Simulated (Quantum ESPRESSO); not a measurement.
# Band-structure run of Pa

The run: band-structure run of Pa (I4/mmm, 1 atom in the cell). Method and program: Kohn-Sham DFT of a periodic cell, PBE, spin-orbit coupling, unnamed-code NC FR PBE actinides with PseudoDojo, no spin polarisation (Quantum ESPRESSO 7.5).

The structure derives from an entry of the Crystallography Open Database.

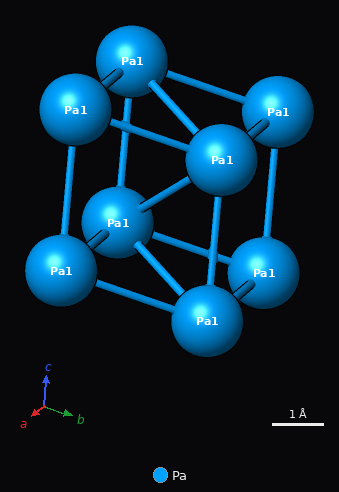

Figure 1. The input geometry (ball-and-stick view of the cell of the calculation, seen slightly off an axis; atoms are numbered from 1 in the order of the input).

## Input file
```
&CONTROL
  calculation = 'scf'
  prefix = 'pwscf'
  outdir = './tmp'
  pseudo_dir = './pseudo'
  tprnfor = .true.
  tstress = .true.
  disk_io = 'low'
/
&SYSTEM
  ibrav = 0
  nat = 1
  ntyp = 1
  ecutwfc = 85
  nbnd = 36
  occupations = 'smearing'
  smearing = 'fd'
  degauss = 0.00367493
  noncolin = .true.
  lspinorb = .true.
/
&ELECTRONS
  conv_thr = 2d-10
  electron_maxstep = 120
  mixing_beta = 0.5
/
ATOMIC_SPECIES
Pa   231.0359 Pa.upf
CELL_PARAMETERS angstrom
  -1.9625000000    1.9625000000    1.6190000000
   1.9625000000   -1.9625000000    1.6190000000
   1.9625000000    1.9625000000   -1.6190000000
ATOMIC_POSITIONS angstrom
Pa     0.0000000000    0.0000000000    0.0000000000
K_POINTS automatic
11 11 11 0 0 0
```

## File bands.in
```
&CONTROL
  calculation = 'bands'
  prefix = 'pwscf'
  outdir = './tmp'
  pseudo_dir = './pseudo'
  disk_io = 'low'
  verbosity = 'high'
/
&SYSTEM
  ibrav = 0
  nat = 1
  ntyp = 1
  ecutwfc = 85
  nbnd = 36
  occupations = 'smearing'
  smearing = 'fd'
  degauss = 0.00367493
  noncolin = .true.
  lspinorb = .true.
/
&ELECTRONS
  conv_thr = 1d-08
  electron_maxstep = 120
  mixing_beta = 0.5
  diago_full_acc = .true.
/
ATOMIC_SPECIES
Pa   231.0359 Pa.upf
CELL_PARAMETERS angstrom
  -1.9625000000    1.9625000000    1.6190000000
   1.9625000000   -1.9625000000    1.6190000000
   1.9625000000    1.9625000000   -1.6190000000
ATOMIC_POSITIONS angstrom
Pa     0.0000000000    0.0000000000    0.0000000000
K_POINTS crystal
60
 0.0000000000  0.0000000000  0.0000000000 1
 0.0000000000  0.0000000000  0.0833333333 1
 0.0000000000  0.0000000000  0.1666666667 1
 0.0000000000  0.0000000000  0.2500000000 1
 0.0000000000  0.0000000000  0.3333333333 1
 0.0000000000  0.0000000000  0.4166666667 1
 0.0000000000  0.0000000000  0.5000000000 1
-0.0833333333  0.0833333333  0.5000000000 1
-0.1666666667  0.1666666667  0.5000000000 1
-0.2500000000  0.2500000000  0.5000000000 1
-0.3333333333  0.3333333333  0.5000000000 1
-0.4166666667  0.4166666667  0.5000000000 1
-0.5000000000  0.5000000000  0.5000000000 1
-0.4444444444  0.4444444444  0.4444444444 1
-0.3888888889  0.3888888889  0.3888888889 1
-0.3333333333  0.3333333333  0.3333333333 1
-0.2777777778  0.2777777778  0.2777777778 1
-0.2222222222  0.2222222222  0.2222222222 1
-0.1666666667  0.1666666667  0.1666666667 1
-0.1111111111  0.1111111111  0.1111111111 1
-0.0555555556  0.0555555556  0.0555555556 1
 0.0000000000  0.0000000000  0.0000000000 1
 0.0466825681  0.0466825681 -0.0466825681 1
 0.0933651363  0.0933651363 -0.0933651363 1
 0.1400477044  0.1400477044 -0.1400477044 1
 0.1867302726  0.1867302726 -0.1867302726 1
 0.2334128407  0.2334128407 -0.2334128407 1
 0.2800954089  0.2800954089 -0.2800954089 1
 0.3267779770  0.3267779770 -0.3267779770 1
 0.3734605452  0.3734605452 -0.3734605452 1
 0.4201431133  0.4201431133 -0.4201431133 1
 0.3988752241  0.3988752241 -0.3363752241 1
 0.3776073350  0.3776073350 -0.2526073350 1
 0.3563394458  0.3563394458 -0.1688394458 1
 0.3350715567  0.3350715567 -0.0850715567 1
 0.3138036675  0.3138036675 -0.0013036675 1
 0.2925357783  0.2925357783  0.0824642217 1
 0.2712678892  0.2712678892  0.1662321108 1
 0.2500000000  0.2500000000  0.2500000000 1
 0.2000000000  0.3000000000  0.2000000000 1
 0.1500000000  0.3500000000  0.1500000000 1
 0.1000000000  0.4000000000  0.1000000000 1
 0.0500000000  0.4500000000  0.0500000000 1
 0.0000000000  0.5000000000  0.0000000000 1
-0.0600204448  0.5114081267  0.0600204448 1
-0.1200408895  0.5228162533  0.1200408895 1
-0.1800613343  0.5342243800  0.1800613343 1
-0.2400817790  0.5456325067  0.2400817790 1
-0.3001022238  0.5570406333  0.3001022238 1
-0.3601226686  0.5684487600  0.3601226686 1
-0.4201431133  0.5798568867  0.4201431133 1
-0.5000000000  0.5000000000  0.5000000000 1
 0.0000000000  0.0000000000  0.5000000000 1
 0.0357142857  0.0357142857  0.4642857143 1
 0.0714285714  0.0714285714  0.4285714286 1
 0.1071428571  0.1071428571  0.3928571429 1
 0.1428571429  0.1428571429  0.3571428571 1
 0.1785714286  0.1785714286  0.3214285714 1
 0.2142857143  0.2142857143  0.2857142857 1
 0.2500000000  0.2500000000  0.2500000000 1
```

Machine: 2 threads of Intel Xeon @ 2.50GHz (Skylake/Cascade Lake), 64 GiB of memory available, shared host.

Run as:
```bash
OMP_NUM_THREADS=1 mpirun -n 2 pw.x -nk 2 -in pw.in > pw.out
OMP_NUM_THREADS=1 mpirun -n 2 pw.x -nk 2 -in bands.in > bands.out
```

## Log
```
This program is part of the open-source Quantum ESPRESSO suite
     for quantum simulation of materials; please cite
         "P. Giannozzi et al., J. Phys.:Condens. Matter 21 395502 (2009);
         "P. Giannozzi et al., J. Phys.:Condens. Matter 29 465901 (2017);
         "P. Giannozzi et al., J. Chem. Phys. 152 154105 (2020);
          URL
     in publications or presentations arising from this work. More details at

     Message from routine setup:
     using ibrav=0 with symmetry is DISCOURAGED, use correct ibrav instead

     K-points division:     npool     =       2
     Subspace diagonalization in iterative solution of the eigenvalue problem:
     a serial algorithm will be used

     G-vector sticks info
     --------------------
     sticks:   dense  smooth     PW     G-vecs:    dense   smooth      PW
     Sum         859     859    253                17813    17813    2925

     Using Slab Decomposition

     bravais-lattice index     =            0
     lattice parameter (alat)  =       6.0719  a.u.
     unit-cell volume          =     168.3150 (a.u.)^3
     number of atoms/cell      =            1
     number of atomic types    =            1
     number of electrons       =        23.00
     number of Kohn-Sham states=           36
     kinetic-energy cutoff     =      85.0000  Ry
     charge density cutoff     =     340.0000  Ry
     scf convergence threshold =      2.0E-10
     mixing beta               =       0.5000
     number of iterations used =            8  plain     mixing
     Exchange-correlation= PBE
                           (   1   4   3   4   0   0   0)
     Non magnetic calculation with spin-orbit

     celldm(1)=   6.071868  celldm(2)=   0.000000  celldm(3)=   0.000000
     celldm(4)=   0.000000  celldm(5)=   0.000000  celldm(6)=   0.000000

     crystal axes: (cart. coord. in units of alat)
               a(1) = (  -0.610782   0.610782   0.503876 )
               a(2) = (   0.610782  -0.610782   0.503876 )
               a(3) = (   0.610782   0.610782  -0.503876 )

     reciprocal axes: (cart. coord. in units 2 pi/alat)
               b(1) = ( -0.000000  0.818623  0.992308 )
               b(2) = (  0.818623 -0.000000  0.992308 )
               b(3) = (  0.818623  0.818623  0.000000 )

     PseudoPot. # 1 for Pa read from file:
     Pa.upf
     Pseudo is Norm-conserving + core correction, Zval = 23.0
     Generated using ONCVPSP code by D. R. Hamann
     Using radial grid of 1648 points, 14 beta functions with:
                l(1) =   0
                l(2) =   0
                l(3) =   1
                l(4) =   1
                l(5) =   1
                l(6) =   1
                l(7) =   2
                l(8) =   2
                l(9) =   2
               l(10) =   2
               l(11) =   3
               l(12) =   3
               l(13) =   3
               l(14) =   3

     atomic species   valence    mass     pseudopotential
     Pa               23.00   231.03590     Pa( 1.00)

     16 Sym. Ops., with inversion, found

   Cartesian axes

     site n.     atom                  positions (alat units)
         1        Pa     tau(   1) = (   0.0000000   0.0000000   0.0000000  )

     number of k points=   126  Fermi-Dirac smearing, width (Ry)=  0.0037

     Number of k-points >= 100: set verbosity='high' to print them.

     Dense  grid:    17813 G-vectors     FFT dimensions: (  36,  36,  36)

     Initial potential from superposition of free atoms

     starting charge      22.9937, renormalised to      23.0000
     Starting wfcs are   44 randomized atomic wfcs

     Self-consistent Calculation

     iteration #  1     ecut=    85.00 Ry     beta= 0.50
     Davidson diagonalization with overlap
     ethr =  1.00E-02,  avg # of iterations =  2.0

     total energy              =    -386.95682795 Ry
     estimated scf accuracy    <       0.42873698 Ry

     iteration #  2     ecut=    85.00 Ry     beta= 0.50
     Davidson diagonalization with overlap
     ethr =  1.86E-03,  avg # of iterations =  2.6

     total energy              =    -387.06251432 Ry
     estimated scf accuracy    <       0.01886015 Ry

     iteration #  3     ecut=    85.00 Ry     beta= 0.50
     Davidson diagonalization with overlap
     ethr =  8.20E-05,  avg # of iterations =  5.2

     total energy              =    -387.06949126 Ry
     estimated scf accuracy    <       0.00068197 Ry

     iteration #  4     ecut=    85.00 Ry     beta= 0.50
     Davidson diagonalization with overlap
     c_bands:  2 eigenvalues not converged
     c_bands:  3 eigenvalues not converged
     ethr =  2.97E-06,  avg # of iterations =  7.4

     total energy              =    -387.06963429 Ry
     estimated scf accuracy    <       0.00004520 Ry

     iteration #  5     ecut=    85.00 Ry     beta= 0.50
     Davidson diagonalization with overlap
     c_bands:  1 eigenvalues not converged
     c_bands:  2 eigenvalues not converged
     ethr =  1.97E-07,  avg # of iterations =  3.3

     total energy              =    -387.06964360 Ry
     estimated scf accuracy    <       0.00000224 Ry

     iteration #  6     ecut=    85.00 Ry     beta= 0.50
     Davidson diagonalization with overlap
     ethr =  9.75E-09,  avg # of iterations =  4.3

     total energy              =    -387.06964404 Ry
     estimated scf accuracy    <       0.00000059 Ry

     iteration #  7     ecut=    85.00 Ry     beta= 0.50
     Davidson diagonalization with overlap
     ethr =  2.56E-09,  avg # of iterations =  4.1

     total energy              =    -387.06964421 Ry
     estimated scf accuracy    <       0.00000004 Ry

     iteration #  8     ecut=    85.00 Ry     beta= 0.50
     Davidson diagonalization with overlap
     ethr =  1.73E-10,  avg # of iterations =  4.4

     total energy              =    -387.06964422 Ry
     estimated scf accuracy    <          7.7E-09 Ry

     iteration #  9     ecut=    85.00 Ry     beta= 0.50
     Davidson diagonalization with overlap
     ethr =  3.33E-11,  avg # of iterations =  2.9

     End of self-consistent calculation

     Number of k-points >= 100: set verbosity='high' to print the bands.

     the Fermi energy is    24.3443 ev

!    total energy              =    -387.06964423 Ry
     estimated scf accuracy    <          6.5E-11 Ry
     smearing contrib. (-TS)   =      -0.00140338 Ry
     internal energy E=F+TS    =    -387.06824084 Ry

     The total energy is F=E-TS. E is the sum of the following terms:
     one-electron contribution =    -140.49283507 Ry
     hartree contribution      =      71.11013025 Ry
     xc contribution           =     -41.35558332 Ry
     ewald contribution        =    -276.32995269 Ry

     convergence has been achieved in   9 iterations

     Forces acting on atoms (cartesian axes, Ry/au):

     atom    1 type  1   force =     0.00000000    0.00000000    0.00000000

     Total force =     0.000000     Total SCF correction =     0.000000

     Computing stress (Cartesian axis) and pressure

          total   stress  (Ry/bohr**3)                   (kbar)     P=       -1.09
   0.00002145  -0.00000000   0.00000000            3.16       -0.00        0.00
  -0.00000000   0.00002145  -0.00000000           -0.00        3.16       -0.00
  -0.00000000   0.00000000  -0.00006515           -0.00        0.00       -9.58

=------------------------------------------------------------------------------=
   JOB DONE.
=------------------------------------------------------------------------------=
```

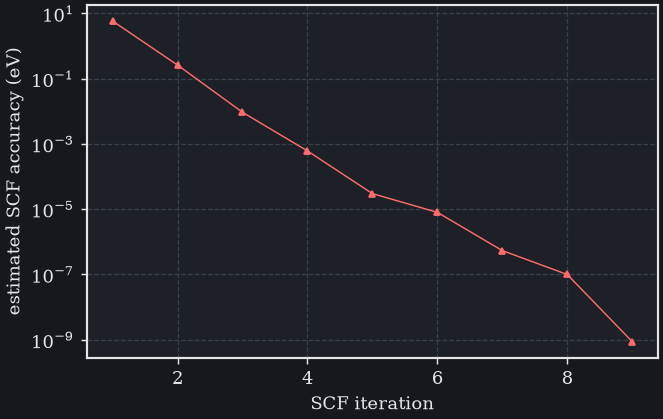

Figure 2. Convergence of the self-consistent field: estimated SCF accuracy against the iteration. The field takes 9 iterations in all.

## Key numbers

- outcome: converged
- space group (tolerance 0.01 Å): I4/mmm (139)
- electrons treated: 23
- free energy: −5266.3508 eV
- Fermi energy: 24.344 eV
- gap on the k-point mesh: none (metallic)
- pressure: −0.11 GPa
- largest force (length of the vector): under 0.001 eV/Å
- wall time: 6.2 min (CPU time 12 min)
- peak memory: 0.5 GiB
